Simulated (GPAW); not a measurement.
# B K ELNES/XANES of B on a N site in Ti3AlN from DFT, part 2 of 3

What would an atomic-resolution core-loss or X-ray measurement see at and around this defect? System: B on a N site in Ti3AlN.

GPAW 26.7.0; X-ray absorption from dipole matrix elements to empty bands, plane-wave PAW PBE.

So far. Step 3 (The field without a hole): The mesh shows no gap, so the system is treated as a metal and the core electron is put at the Fermi level (neutral cell).

**5. Spectrum with XCH, B atom 17**

The holes are 7.1 Å apart. In GPAW the data set carries the hole's charge, so charge=0 means a charged cell and charge=-1 a neutral one. The excited electron is kept in the cell, where it fills the lowest empty states and screens the hole. After the field has converged, empty bands are computed with the density fixed and the dipole matrix elements are summed.

The absorber has 6 Ti at 2.09 Å (octahedral; the defect atom itself).

File xas.py:

```python
import numpy as np
from ase import Atoms
from ase.parallel import parprint, paropen
from gpaw import GPAW, PW, FermiDirac, Mixer, MixerDif, setup_paths
from gpaw.test import gen
setup_paths.insert(0, '.')
gen('B', name='fch1s', xcname='PBE', corehole=(1, 0, 1), write_xml=True)
from gpaw.mpi import world
world.barrier()

atoms = Atoms('Ti12Al4BN3',
    cell=[[4.11700859, 4.11700859, 4.11700859],
     [-4.11700859, 4.11700859, -4.11700859],
     [-4.11700859, 4.11700859, 4.11700859]],
    scaled_positions=[[0.2457138, 0, 0.2542858],
     [0.75, 0.5000001, 0.25],
     [0.25, 0.4999999, 0.75],
     [0.7542862, 0, 0.7457142],
     [0.4999995, 0.2542858, 0.7457142],
     [0, 0.75, 0.75],
     [0.5000005, 0.7457142, 0.2542858],
     [0, 0.25, 0.25],
     [0.2457138, 0.7457142, 0],
     [0.7542862, 0.2542858, 0],
     [0.25, 0.25, 0.5000001],
     [0.75, 0.75, 0.4999999],
     [0, 0, 0],
     [0.5, 0.5, 0],
     [0, 0.5, 0.5],
     [0.5, 0, 0.5],
     [0.5, 0, 0],
     [0, 0.5, 0],
     [0.5, 0.5, 0.5],
     [0, 0, 0.5]],
    pbc=True)
atoms.calc = calc = GPAW(legacy_gpaw=True, mode=PW(450), xc='PBE', setups={16: 'fch1s'},
    kpts={'size': (4, 4, 4), 'gamma': True}, occupations=FermiDirac(0.1),
    charge=-1, mixer=Mixer(0.1, 5, 50), maxiter=150,
    convergence={'density': 0.0001}, txt='scf.txt')
energy = atoms.get_potential_energy() + calc.get_reference_energy()
ef = calc.get_fermi_level()
out = dict(energy=energy, fermi=ef, forces=atoms.get_forces().tolist())
parprint(f'all-electron energy {energy:.4f} eV, Fermi level {ef:.4f} eV')
ev = np.array([[calc.get_eigenvalues(k, s) for k in range(len(calc.get_ibz_k_points()))] for s in range(calc.get_number_of_spins())])
out['homo'], out['lumo'], out['counts'] = ev[ev < ef].max(), ev[ev > ef].min(), sorted(set((ev < ef).sum((0, 2)).tolist()))
out['filled'] = (ev[:, 0] < ef).sum(1).tolist()

from ase.units import Ha
from gpaw.xas import dipole_matrix_elements
nb = int(calc.get_number_of_electrons() / 2) + 192
top, nb = nb, nb + 8 + nb // 12
nscf = calc.fixed_density(kpts={'size': (5, 5, 5), 'gamma': True}, nbands=nb,
    convergence={'bands': top, 'eigenstates': 1e-5}, maxiter=60, txt='nscf.txt')
cell = atoms.cell.array
ops = [cell.T @ U.T @ np.linalg.inv(cell.T) for U in nscf.wfs.kd.symmetry.op_scc]
E = np.arange(-6, 28, 0.1)
fwhm = np.interp(E, [4, 25], [0.9, 3.5])
Y, X, zero, highest = 0, 0, 1e9, 1e9
for spin in range(nscf.get_number_of_spins()):
    wfs = nscf.wfs
    A = dipole_matrix_elements(wfs.setups[16])
    eps = np.zeros((wfs.kd.nibzkpts, nb))
    d = np.zeros((3, A.shape[1], wfs.kd.nibzkpts, nb), complex)
    for kpt in wfs.kpt_u:
        if kpt.s == spin and 16 in kpt.P_ani:
            eps[kpt.k] = kpt.eps_n * Ha
            d[:, :, kpt.k] = (kpt.weight * wfs.nspins / 2) ** 0.5 * np.inner(A, kpt.P_ani[16])
    world.sum(eps)
    world.sum(d)
    T = np.einsum('amkn,bmkn->abkn', d, d.conj()).real
    T = sum(np.einsum('ai,ijkn,bj->abkn', R, T, R) for R in ops) / len(ops)
    empty = eps > ef
    zero, highest = min(zero, eps[empty].min()), min(highest, eps[:, top - 1].min())
    lines = [(eps, T, empty)] if spin == 0 else lines + [(eps, T, empty)]
for eps, T, empty in lines:
    f = np.einsum('aakn->akn', T).reshape(3, -1)
    x = eps.ravel() - zero
    w = np.interp(x, E, fwhm) / 2.35482
    g = np.exp(-0.5 * ((E[:, None] - x) / w) ** 2) / (w * (2 * np.pi) ** 0.5)
    Y = Y + (f * empty.ravel()) @ g.T
    X = X + (f * ~empty.ravel()) @ g.T
out.update(E=E.round(2).tolist(), xas=Y.tolist(), xes=X.tolist(), zero=zero, valid=highest - zero, nk=len(eps), nb=nb)
for i in range(0, len(E), 10):
    parprint(f'{E[i]:7.2f}', *(f'{v:10.3e}' for v in Y[:, i]))
import json
with paropen('out.json', 'w') as f:
    json.dump(out, f)
```

Command:

```sh
$ OMP_NUM_THREADS=1 mpirun -n 4 gpaw python xas.py
```

Numbers of over 12 decimals in the logs are rounded to 6 here.

Log:

```text
Input parameters:
  charge: -1
  convergence: {density: 0.0001}
  kpts: {gamma: True,
         size: (4, 4, 4)}
  maxiter: 150
  mixer: {backend: pulay,
          beta: 0.1,
          method: separate,
          nmaxold: 5,
          weight: 50}
  mode: {ecut: 450.000000,
         name: pw}
  occupations: {fixmagmom: False,
                name: fermi-dirac,
                width: 0.1}
  setups: {16: fch1s}
  xc: PBE

Initialize ...

[... PAW data sets ...]

Reference energy: -310009.444182  # eV

Spin-paired calculation

[... convergence settings ...]
Symmetries present (total): 4
  [... symmetry matrices ...]

64 k-points: 4 x 4 x 4 Monkhorst-Pack grid + [1/8,1/8,1/8]
24 k-points in the irreducible part of the Brillouin zone
       k-points in crystal coordinates                weights
   0:     0.00000000    0.00000000    0.00000000          1/64
   1:     0.00000000    0.25000000   -0.25000000          2/64
   2:     0.00000000    0.25000000    0.00000000          4/64
   3:     0.00000000    0.25000000    0.25000000          2/64
   4:     0.00000000    0.50000000    0.00000000          2/64
   5:     0.00000000    0.50000000    0.25000000          4/64
   6:     0.00000000    0.50000000    0.50000000          1/64
   7:     0.25000000   -0.25000000    0.25000000          2/64
   8:     0.25000000    0.00000000    0.00000000          2/64
   9:     0.25000000    0.00000000    0.25000000          4/64
          ...
  23:     0.50000000    0.50000000    0.50000000          1/64

Wave functions: Plane wave expansion
  Cutoff energy: 450.000 eV
  Number of coefficients (min, max): 6002, 6084
  Pulay-stress correction: 0.000000 eV/Ang^3 (de/decut=0.000000)
  Using FFTW library
  Wavefunction extrapolation:
    Improved wavefunction reuse through dual PAW basis

Occupation numbers: Fermi-Dirac:
  width: 0.1000  # eV

Eigensolver
   Davidson(niter=2)

Densities:
  Coarse grid: 35*35*35 grid
  Fine grid: 70*70*70 grid
  Total Charge: 0.000000

Density mixing:
  Method: separate
  Backend: pulay
  Linear mixing parameter: 0.1
  old densities: 5
  Width of damping distribution: 1.1
  Damping of long wavelength oscillations: 50

[... Hamiltonian set-up ...]
Number of atoms: 20
Number of atomic orbitals: 188
Number of bands in calculation: 109
Number of valence electrons: 175
Bands to converge: occupied

... initialized

Initializing position-dependent things.

Density initialized from atomic densities
Creating initial wave functions:
  109 bands from LCAO basis set

                          Ti

                     Ti
                       TiAl
                Ti   N    Ti
                    Ti        Ti

           Ti      N Ti Ti   B
               Al        Al
                   Ti

                    TiAl
                   N

Atomic positions and initial magnetic moments

Positions:
   0 Ti    -0.035291    2.058503    2.058503    ( 0.0000,  0.0000,  0.0000)
   1 Ti    -0.000000    6.175513    2.058504    ( 0.0000,  0.0000,  0.0000)
   2 Ti    -4.117008    6.175512    2.058505    ( 0.0000,  0.0000,  0.0000)
   3 Ti     0.035291    6.175515    6.175515    ( 0.0000,  0.0000,  0.0000)
   4 Ti    -2.058506    6.175511    4.081717    ( 0.0000,  0.0000,  0.0000)
   5 Ti    -6.175513    6.175513    0.000000    ( 0.0000,  0.0000,  0.0000)
   6 Ti    -2.058502    6.175515    0.035291    ( 0.0000,  0.0000,  0.0000)
[...]
17 N     -2.058504    2.058504   -2.058504    ( 0.0000,  0.0000,  0.0000)
  18 N     -2.058504    6.175513    2.058504    ( 0.0000,  0.0000,  0.0000)
  19 N     -2.058504    2.058504    2.058504    ( 0.0000,  0.0000,  0.0000)

Unit cell:
           periodic     x           y           z      points  spacing
  1. axis:    yes    4.117009    4.117009    4.117009    35     0.1664
  2. axis:    yes   -4.117009    4.117009   -4.117009    35     0.1664
  3. axis:    yes   -4.117009    4.117009    4.117009    35     0.1664

  Lengths:   7.130868   7.130868   7.130868
  Angles:   70.528779  70.528779 109.471221

Effective grid spacing dv^(1/3) = 0.1867

iter:   1  -189.783520
iter:   2  -165.105584   +0.09  -1.03
iter:   3  -157.186486   -0.01  -1.22
iter:   4  -154.938817   -0.16  -1.37
iter:   5  -155.941929   -0.64  -1.60
iter:   6  -156.322515   -1.14  -1.61
iter:   7  -155.419272   -0.91  -1.67
iter:   8  -155.320456   -2.00  -2.11
iter:   9  -155.254785   -2.05  -2.30
iter:  10  -155.254406c  -2.95  -2.88
iter:  11  -155.253436c  -3.28  -2.92
iter:  12  -155.253775c  -3.67  -3.04
iter:  13  -155.253917c  -3.78  -3.32
iter:  14  -155.253750c  -4.25  -3.37
iter:  15  -155.253777c  -4.31  -3.53
iter:  16  -155.253813c  -4.68  -3.66
iter:  17  -155.253789c  -5.00  -3.89
iter:  18  -155.253803c  -5.09  -4.09c
iter:  19  -155.253822c  -5.35  -4.10c
iter:  20  -155.253833c  -5.48  -4.25c
iter:  21  -155.253841c  -5.70  -4.30c
iter:  22  -155.253845c  -5.96  -4.37c
iter:  23  -155.253869c  -5.95  -4.45c
iter:  24  -155.253859c  -6.26  -4.50c
[...]
iter:  28  -155.253857c  -7.07  -5.11c
iter:  29  -155.253858c  -7.21  -5.23c
iter:  30  -155.253857c  -7.38  -5.29c
iter:  31  -155.253859c  -7.60c -5.48c

Converged after 31 iterations.

Dipole moment: (-0.000000, -0.000000, 0.000000) |e|*Ang

Energy contributions relative to reference atoms: (reference = -310009.444182)

Kinetic:       +167.661359
Potential:     -158.175552
External:        +0.000000
XC:            -163.911121
Entropy (-ST):   -0.569623
Local:           -0.543733
SIC:             +0.000000
--------------------------
Free energy:   -155.538670
Extrapolated:  -155.253859

Showing only first 2 kpts
 Kpt  Band  Eigenvalues  Occupancy
  0    85      9.29188    0.76095
  0    86      9.29189    0.76090
  0    87      9.29189    0.76090
  0    88      9.49976    0.14267

  1    85      8.74072    1.98693
  1    86      9.09705    1.62329
  1    87      9.11959    1.54951
[...]
Fermi level: 9.24313

No gap
No difference between direct/indirect transitions

Forces in eV/Ang:
  0 Ti    0.47100    0.00009   -0.00008
  1 Ti    0.00005    0.00001    0.00001
  2 Ti   -0.00005   -0.00001   -0.00001
  3 Ti   -0.47100   -0.00009    0.00008
  4 Ti   -0.00008   -0.00008    0.47105
  5 Ti    0.00000   -0.00000    0.00000
  6 Ti    0.00008    0.00008   -0.47105
[...]
17 N     0.00000    0.00000    0.00000
 18 N     0.00000    0.00000    0.00000
 19 N     0.00000    0.00000    0.00000
Scalar-relativistic atomic PBE calculation for B (Boron, Z=5)
Core hole in 1s state (1s occupation: 1.0)
300 radial gridpoints.
|------------------------------------------------|
|------------------------------------------------|
[... the atom generator's iteration count ...]

Energy contributions:
-------------------------
Kinetic:      +16.923827
XC:            -2.446370
Potential:    -31.470903
-------------------------
Total:        -16.993446

state      eigenvalue         ekin         rmax
-----------------------------------------------
1s^1.0 :    -8.619813    12.014061        0.202
2s^2.0 :    -0.872538     1.686908        1.272
2p^1.0 :    -0.649578     1.535951        1.118
-----------------------------------------------
(units: Bohr and Hartree)

Generating PAW setup
Kinetic energy of the core from tauc = 12.018096
Cutoffs:
rc(s)=1.200
rc(p)=1.200
rc(d)=1.200
rc(vbar)=1.080
rc(comp)=1.200
rc(nct)=1.200

Kinetic energy of the core states: 12.014061
Charge: 1.0
Core electrons: 1.0
Valence electrons: 3.0
Pseudo-core charge: 0.035742
Shape function alpha=6.944
Pseudo-electron charge 3.043936
state    eigenvalue         norm
--------------------------------
2s(2) :    -0.872538     1.031866
*s    :     0.127462
2p(1) :    -0.649578     0.944462
*p    :     0.350422
*d    :     0.000000
--------------------------------

Diagonalizing with gridspacing h=0.050

state   all-electron     PAW
-------------------------------
2s:      -0.872538    -0.873275
2p:      -0.649578    -0.650581
*d:                   -0.077574
*f:                   -0.014711
-------------------------------
all-electron energy -310164.6980 eV, Fermi level 9.2431 eV
[...]
25.00  1.899e-04  1.899e-04  1.899e-04
  26.00  2.006e-04  2.006e-04  2.006e-04
  27.00  2.078e-04  2.078e-04  2.078e-04
```

Elapsed: 13 min, on 4 MPI ranks of Arm Neoverse V2, shared host; peak memory 0.98 GiB.

The B K spectrum, B atom 17, excited-electron core hole (neutral cell) (energy from the lowest empty level; intensity scaled to a mean of 1 over the first 20 eV):

| E (eV) | intensity |
| --- | --- |
| -2.0 | 0.00 |
| -0.5 | 0.06 |
| 1.0 | 0.76 |
| 2.5 | 0.97 |
| 4.0 | 1.36 |
| 5.5 | 1.37 |
| 7.0 | 1.09 |
| 8.5 | 1.66 |
| 10.0 | 0.84 |
| 11.5 | 0.38 |
| 13.0 | 0.77 |
| 14.5 | 1.47 |
| 16.0 | 1.03 |
| 17.5 | 0.49 |
| 19.0 | 0.79 |
| 20.5 | 0.88 |
| 22.0 | 0.59 |
| 23.5 | 0.44 |
| 25.0 | 0.44 |
| 26.5 | 0.47 |

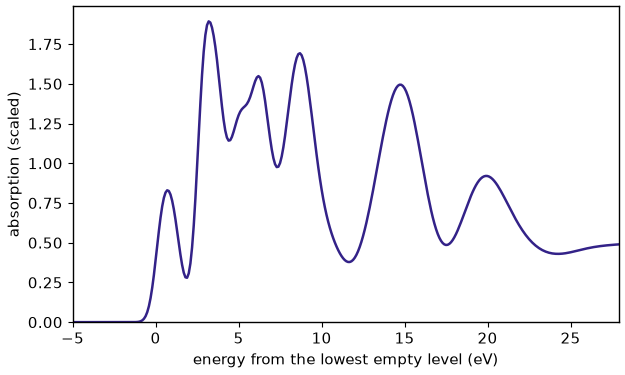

The B K edge, B atom 17, excited-electron core hole (neutral cell): main maxima at 3.2, 6.2 and 8.7 eV.

Main maxima below 24 eV (height): 0.7 eV (0.83), 3.2 eV (1.89), 6.2 eV (1.55), 8.7 eV (1.69), 14.7 eV (1.49) and 19.9 eV (0.92). A K edge sees empty p states on the absorber.

The total-energy difference is 191.17 eV. One term is added: -5.59 eV, since the hole is spin-paired here and a spin-polarised one costs that much less in the free atom (computed apart). The photon energy is then 185.58 eV. The functional leaves an error of a few eV in such absolute values.

**6. Reference energy of the cell**

The absorbing element, whose data set is made anew, changes for the next run, so it gets a reference energy of its own.

File scf.py:

```python
import numpy as np
from ase import Atoms
from ase.parallel import parprint, paropen
from gpaw import GPAW, PW, FermiDirac, Mixer, MixerDif, setup_paths
from gpaw.test import gen
setup_paths.insert(0, '.')
gen('Ti', name='nch1s', xcname='PBE', corehole=(1, 0, 0), write_xml=True)
from gpaw.mpi import world
world.barrier()

atoms = Atoms('Ti12Al4BN3',
    cell=[[4.11700859, 4.11700859, 4.11700859],
     [-4.11700859, 4.11700859, -4.11700859],
     [-4.11700859, 4.11700859, 4.11700859]],
    scaled_positions=[[0.2457138, 0, 0.2542858],
     [0.75, 0.5000001, 0.25],
     [0.25, 0.4999999, 0.75],
     [0.7542862, 0, 0.7457142],
     [0.4999995, 0.2542858, 0.7457142],
     [0, 0.75, 0.75],
     [0.5000005, 0.7457142, 0.2542858],
     [0, 0.25, 0.25],
     [0.2457138, 0.7457142, 0],
     [0.7542862, 0.2542858, 0],
     [0.25, 0.25, 0.5000001],
     [0.75, 0.75, 0.4999999],
     [0, 0, 0],
     [0.5, 0.5, 0],
     [0, 0.5, 0.5],
     [0.5, 0, 0.5],
     [0.5, 0, 0],
     [0, 0.5, 0],
     [0.5, 0.5, 0.5],
     [0, 0, 0.5]],
    pbc=True)
atoms.calc = calc = GPAW(legacy_gpaw=True, mode=PW(450), xc='PBE', setups={0: 'nch1s'},
    kpts={'size': (4, 4, 4), 'gamma': True}, occupations=FermiDirac(0.1),
    charge=0, mixer=Mixer(0.1, 5, 50), maxiter=150,
    convergence={'density': 0.0001}, txt='scf.txt')
energy = atoms.get_potential_energy() + calc.get_reference_energy()
ef = calc.get_fermi_level()
out = dict(energy=energy, fermi=ef, forces=atoms.get_forces().tolist())
parprint(f'all-electron energy {energy:.4f} eV, Fermi level {ef:.4f} eV')
ev = np.array([[calc.get_eigenvalues(k, s) for k in range(len(calc.get_ibz_k_points()))] for s in range(calc.get_number_of_spins())])
out['homo'], out['lumo'], out['counts'] = ev[ev < ef].max(), ev[ev > ef].min(), sorted(set((ev < ef).sum((0, 2)).tolist()))
out['filled'] = (ev[:, 0] < ef).sum(1).tolist()
import json
with paropen('out.json', 'w') as f:
    json.dump(out, f)
```

Command:

```sh
$ OMP_NUM_THREADS=1 mpirun -n 4 gpaw python scf.py
```

Log:

```text
Input parameters:
  convergence: {density: 0.0001}
  kpts: {gamma: True,
         size: (4, 4, 4)}
  maxiter: 150
  mixer: {backend: pulay,
          beta: 0.1,
          method: separate,
          nmaxold: 5,
          weight: 50}
  mode: {ecut: 450.000000,
         name: pw}
  occupations: {fixmagmom: False,
                name: fermi-dirac,
                width: 0.1}
  setups: {0: nch1s}
  xc: PBE

Initialize ...
[...]
4s(2) :    -0.164137     0.992018
3p(6) :    -1.428160     0.433832
4p(0) :    -0.053893     0.982293
3d(2) :    -0.156485     0.588344
*d    :     0.843515
--------------------------------

Diagonalizing with gridspacing h=0.050

state   all-electron     PAW
-------------------------------
3s:      -2.301366    -2.301666
3p:      -1.428160    -1.428851
3d:      -0.156485    -0.156983
*f:                    0.063889
-------------------------------
all-electron energy -310355.8673 eV, Fermi level 9.1755 eV
[key lines of the parts left out:]
Converged after 27 iterations.
Dipole moment: (0.000000, 0.000000, 0.000000) |e|*Ang
Free energy:   -139.610899
Fermi level: 9.17548
```

It took 5.4 min on 4 MPI ranks; peak memory 0.54 GiB; 22 min of CPU time.

Reference energy: -310355.867 eV with the cores included.

**7. Spectrum with XCH, Ti atom 1**

The holes are 7.1 Å apart. The excited electron is kept in the cell, where it fills the lowest empty states and screens the hole. After the field has converged, empty bands are computed with the density fixed and the dipole matrix elements are summed.

The absorber has 1 N at 2.02 Å and 1 B at 2.09 Å (linear; 2.1 Å from the defect atom).

xas.py, as its differences from that of step 5:

```diff
@@ -6,3 +6,3 @@
 setup_paths.insert(0, '.')
-gen('B', name='fch1s', xcname='PBE', corehole=(1, 0, 1), write_xml=True)
+gen('Ti', name='fch1s', xcname='PBE', corehole=(1, 0, 1), write_xml=True)
 from gpaw.mpi import world
@@ -35,3 +35,3 @@
     pbc=True)
-atoms.calc = calc = GPAW(legacy_gpaw=True, mode=PW(450), xc='PBE', setups={16: 'fch1s'},
+atoms.calc = calc = GPAW(legacy_gpaw=True, mode=PW(450), xc='PBE', setups={0: 'fch1s'},
     kpts={'size': (4, 4, 4), 'gamma': True}, occupations=FermiDirac(0.1),
@@ -56,3 +56,3 @@
 E = np.arange(-6, 28, 0.1)
-fwhm = np.interp(E, [4, 25], [0.9, 3.5])
+fwhm = np.interp(E, [4, 25], [0.94, 3.5])
 Y, X, zero, highest = 0, 0, 1e9, 1e9
@@ -60,3 +60,3 @@
     wfs = nscf.wfs
-    A = dipole_matrix_elements(wfs.setups[16])
+    A = dipole_matrix_elements(wfs.setups[0])
     eps = np.zeros((wfs.kd.nibzkpts, nb))
@@ -64,5 +64,5 @@
     for kpt in wfs.kpt_u:
-        if kpt.s == spin and 16 in kpt.P_ani:
+        if kpt.s == spin and 0 in kpt.P_ani:
             eps[kpt.k] = kpt.eps_n * Ha
-            d[:, :, kpt.k] = (kpt.weight * wfs.nspins / 2) ** 0.5 * np.inner(A, kpt.P_ani[16])
+            d[:, :, kpt.k] = (kpt.weight * wfs.nspins / 2) ** 0.5 * np.inner(A, kpt.P_ani[0])
     world.sum(eps)
```

Command:

```sh
$ OMP_NUM_THREADS=1 mpirun -n 4 gpaw python xas.py
```

Log:

```text
Input parameters:
  charge: -1
  convergence: {density: 0.0001}
  kpts: {gamma: True,
         size: (4, 4, 4)}
  maxiter: 150
  mixer: {backend: pulay,
          beta: 0.1,
          method: separate,
          nmaxold: 5,
          weight: 50}
  mode: {ecut: 450.000000,
         name: pw}
  occupations: {fixmagmom: False,
                name: fermi-dirac,
                width: 0.1}
  setups: {0: fch1s}
  xc: PBE

[...]
*d    :     0.343888
--------------------------------

Diagonalizing with gridspacing h=0.050

state   all-electron     PAW
-------------------------------
3s:      -2.998602    -2.998884
3p:      -2.109826    -2.110472
3d:      -0.656112    -0.656704
*f:                   -0.028297
-------------------------------
all-electron energy -305372.7443 eV, Fermi level 9.1159 eV
[...]
26.00  5.597e-07  4.519e-07  4.519e-07
  27.00  5.645e-07  4.213e-07  4.213e-07
[key lines of the parts left out:]
Converged after 29 iterations.
Dipole moment: (0.001861, 0.204732, 0.204731) |e|*Ang
Free energy:   -152.104744
Fermi level: 9.11594
```

It took 22 min on 4 MPI ranks; peak memory 1.3 GiB.

The Ti K spectrum, Ti atom 1, excited-electron core hole (neutral cell) (energy from the lowest empty level; intensity scaled to a mean of 1 over the first 20 eV):

| E (eV) | isotropic | ε ∥ x | ε ∥ y |
| --- | --- | --- | --- |
| -2.0 | 0.00 | 0.00 | 0.00 |
| -0.5 | 0.09 | 0.02 | 0.13 |
| 1.0 | 0.39 | 0.31 | 0.43 |
| 2.5 | 0.26 | 0.16 | 0.31 |
| 4.0 | 0.51 | 0.46 | 0.53 |
| 5.5 | 0.74 | 0.50 | 0.86 |
| 7.0 | 1.00 | 0.52 | 1.24 |
| 8.5 | 1.01 | 0.28 | 1.37 |
| 10.0 | 0.77 | 0.43 | 0.94 |
| 11.5 | 1.14 | 0.73 | 1.35 |
| 13.0 | 1.53 | 0.89 | 1.85 |
| 14.5 | 1.39 | 1.19 | 1.49 |
| 16.0 | 1.34 | 1.64 | 1.19 |
| 17.5 | 1.50 | 2.03 | 1.24 |
| 19.0 | 1.42 | 1.87 | 1.19 |
| 20.5 | 1.25 | 1.45 | 1.15 |
| 22.0 | 1.23 | 1.15 | 1.27 |
| 23.5 | 1.22 | 1.15 | 1.25 |
| 25.0 | 1.22 | 1.30 | 1.17 |
| 26.5 | 1.18 | 1.39 | 1.07 |

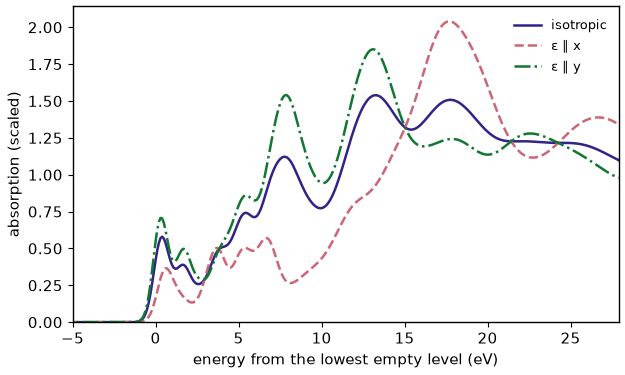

The Ti K edge, Ti atom 1, excited-electron core hole (neutral cell): main maxima at 7.8, 13.3 and 17.8 eV.

Main maxima below 27 eV (height): 0.4 eV (0.58), 7.8 eV (1.12), 13.3 eV (1.54) and 17.8 eV (1.51). A K edge sees empty p states, which here mix into the lowest empty bands, so that weight starts at the zero.

The total-energy difference is 4983.12 eV. One term is added: -22.82 eV, since the hole is spin-paired here and a spin-polarised one costs that much less in the free atom (computed apart). The photon energy is then 4960.30 eV. The tabulated edge of the element is 4966 eV. The functional leaves an error of a few eV in such absolute values.

(Part 2 of 3 ends here.)

[Banner, clock and machine lines of the logs are left out without a mark of their own.]

[Logs are printed without paths, hosts, clocks, repeated set-up lines and the standing remarks that a program may print on its own settings, such as how far it seeks lower states.]

[Hosts, paths, dates, database ids (printed as entryN), source tags and the programs' standing remarks are cut or masked in the printed files.]

[Lists of maxima count a maximum above −3 eV only where it reaches 4 % of the highest in the window and stands out from its surroundings by 2 % of it (1.5 % where it reaches 55 %); shoulders and weaker maxima are passed over, and of the rest the first, up to two pre-edge ones and the few strongest are named.]
